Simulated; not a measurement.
Single-point calculation, with input and output: AlSiH4

AlSiH4, multiplicity 2, computed with UKS B3LYP-D4/def2-TZVPP.

The geometry comes from this level: PBE0-D4/def2-TZVP.

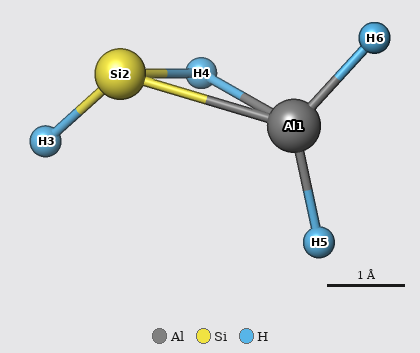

**Figure 1.** The structure as given in the input (ball-and-stick view, seen at a tilt; atoms are numbered from 1 in the order of the input). Sticks mark near contacts.

Input file:
```yaml
crystal:
  periodic: [false, false, false]
  atoms:
    - {symbol: Al, position_ang: [-0.008792, 0.998381, -0.105608]}
    - {symbol: Si, position_ang: [0.209118, -1.068736, 1.011237]}
    - {symbol: H, position_ang: [0.800656, -2.226760, 0.261279]}
    - {symbol: H, position_ang: [-0.852071, -0.734998, -0.171542]}
    - {symbol: H, position_ang: [0.848958, 1.212855, -1.419218]}
    - {symbol: H, position_ang: [-1.077834, 1.994942, 0.489925]}
basis:
  gaussian: {orbitals: def2-TZVPP}
magnetization: {spin_polarized: true, initial_magnetization: 1}
hamiltonian: {xc: {name: B3LYP}, dispersion: d4}
```

Run on 2 threads of Arm Neoverse V2, 23 GiB of memory available, shared host.

Command:
```bash
dft run in.yaml --threads 2 --pin off --events-out ev --progress --plain --max-ram 4352MiB
```

What the program printed:
```
Functional definition: B3LYP
  name "B3LYP"
  cite "Stephens, Devlin, Chabalowski & Frisch, J. Phys. Chem. 98, 11623 (1994) doi:10.1021/j100096a001"
  cite "Becke, Phys. Rev. A 38, 3098 (1988) doi:10.1103/PhysRevA.38.3098"
  cite "Lee, Yang & Parr, Phys. Rev. B 37, 785 (1988) doi:10.1103/PhysRevB.37.785"
  cite "Vosko, Wilk & Nusair, Can. J. Phys. 58, 1200 (1980) doi:10.1139/p80-159"
  parameter a0 = 0.2
  parameter ax = 0.72
  parameter ac = 0.81
  exchange = (1 - a0 - ax)*slater_x + ax*b88_x + a0*exact_x
  correlation = (1 - ac)*vwn_rpa_c + ac*lyp_c
820 factors; their error is unknown
mean field evaluation 1: about -14538.1910 eV, gradient 1.1e1 eV
mean field evaluation 2: about -14538.8487 eV, gradient 6.7e0 eV
mean field evaluation 4: about -14539.1373 eV, gradient 4.8e-1 eV
mean field evaluation 8: about -14539.1538 eV, gradient 1.2e-1 eV
mean field evaluation 16: about -14539.1538 eV, gradient 8.4e-5 eV
mean field -14539.15382258 eV, -534.3040479873 hartree, gradient 2.6e-5 eV, S^2 0.755703; 0 other end points of the search recorded, 0 dependent functions left out
reference -14539.15407984 eV, -534.3040574415 hartree; 16, 15 occupied and 124, 125 virtual orbitals, 820 factors
Total energy: -14539.31792210 eV, -534.3100785336 hartree
```

Results in brief:

```csv
quantity,value
outcome,converged
total energy,−14539.3179 eV
mean-field energy,−14539.1541 eV
dispersion energy,−0.1638 eV
⟨S²⟩,0.756
SCF solution under orbital rotations,stable
wall time,2.4 s (CPU time 4.6 s)
peak memory,0.26 GiB
```
